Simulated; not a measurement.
# Formation energy of H_O in HfO₂

H on an O site (H_O) in HfO₂ (P2₁/c), in a supercell of 96 atoms. The energies are r²SCAN results of an electronic-structure code. Formation energies are given with chemical potentials of the pure elements. For O that is the O-rich limit. Other conditions shift all charge states alike, by an amount that depends on the compounds of H too. Each straight piece belongs to one charge state, whose charge is the slope; dots mark the transition levels.

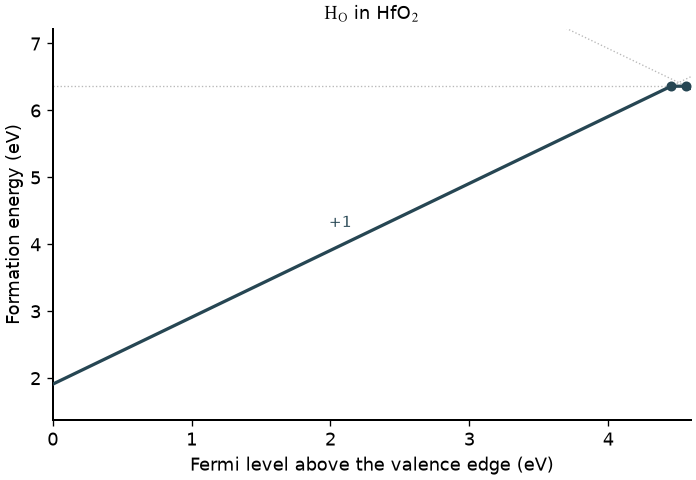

From the valence edge to the conduction edge the lowest charge state goes +1 → 0 → −1. The transition levels are ε(+1/0) = 4.45 eV and ε(0/−1) = 4.56 eV above the valence edge. ε(+1/0) and ε(0/−1) lie so close to a band edge that a cell of 96 atoms can't tell them from shallow levels.

Charge states from +2 to −1 were run. In charge state +2 carriers would sit in a band of the host, so it is left out. The corrections for finite cell size reach 0.12 eV. The gap is 4.60 eV in r²SCAN, as a rule still less than the measured one. The chemical potential of H is that of the pure element; where a compound with the host's elements holds it more firmly, the true limit is lower, which raises all these energies alike and leaves the levels alone.

Values given without a source come from calculations.

Wall times in the study that this comes from, which may hold more runs than are used here, on shared hosts:

| run | level | formula | atoms | charge | k-mesh | cutoff | hardware | runs | wall time |
| --- | --- | --- | --- | --- | --- | --- | --- | --- | --- |
| relaxation of atoms | r2SCAN | Hf32HO63 | 96 | -1 to +1 | 1×1×1 | 500 eV | 1 × NVIDIA H100 80GB HBM3 with 5 threads of AMD EPYC 7R13 (Zen 3) | 2 | 27 to 32 s each |
| relaxation of atoms | r2SCAN, spin-polarised | Hf32HO63 | 96 | -1 to +2 | 1×1×1 | 500 eV | 1 × NVIDIA H100 80GB HBM3 with 5 threads of AMD EPYC 7R13 (Zen 3) | 3 | 41 s to 1.7 min each |
| relaxation of atoms | r2SCAN | HfO2 | 24 | 0 | 1×2×2 | 500 eV | 5 threads of AMD EPYC 7R13 (Zen 3) | 1 | 12 s |
| SCF and bands | r2SCAN | HfO2 | 12 | 0 | 6×6×6 | 500 eV | 5 threads of AMD EPYC 7R13 (Zen 3) | 2 | 50 to 51 s each |
| SCF, from a saved state | r2SCAN | Hf32HO63 | 96 | -1 to +1 | 2×2×2 | 500 eV | 1 × NVIDIA H100 80GB HBM3 with 5 threads of AMD EPYC 7R13 (Zen 3) | 2 | 19 to 26 s each |
| SCF, from a saved state | r2SCAN, spin-polarised | Hf32HO63 | 96 | 0 | 2×2×2 | 500 eV | 1 × NVIDIA H100 80GB HBM3 with 5 threads of AMD EPYC 7R13 (Zen 3) | 4 | 14 to 21 s each |
| SCF and fields at the nuclei, from a saved state | r2SCAN, spin-polarised | Hf32HO63 | 96 | -1 to +2 | 2×2×2 | 500 eV | 1 × NVIDIA H100 80GB HBM3 with 5 threads of AMD EPYC 7R13 (Zen 3) | 3 | 45 to 51 s each |
| SCF | r2SCAN | HfO2 | 24 | 0 | 2×4×4 | 500 eV | 5 threads of AMD EPYC 7R13 (Zen 3) | 1 | 14 s |
| place-levels (post-processing) | r2SCAN | Hf32HO63 | 96 | 0 | – | – | 5 threads of AMD EPYC 7R13 (Zen 3) | 1 | 0.74 s |

Each time is that of one step. Some steps read the files of earlier runs, which need not all be listed here.
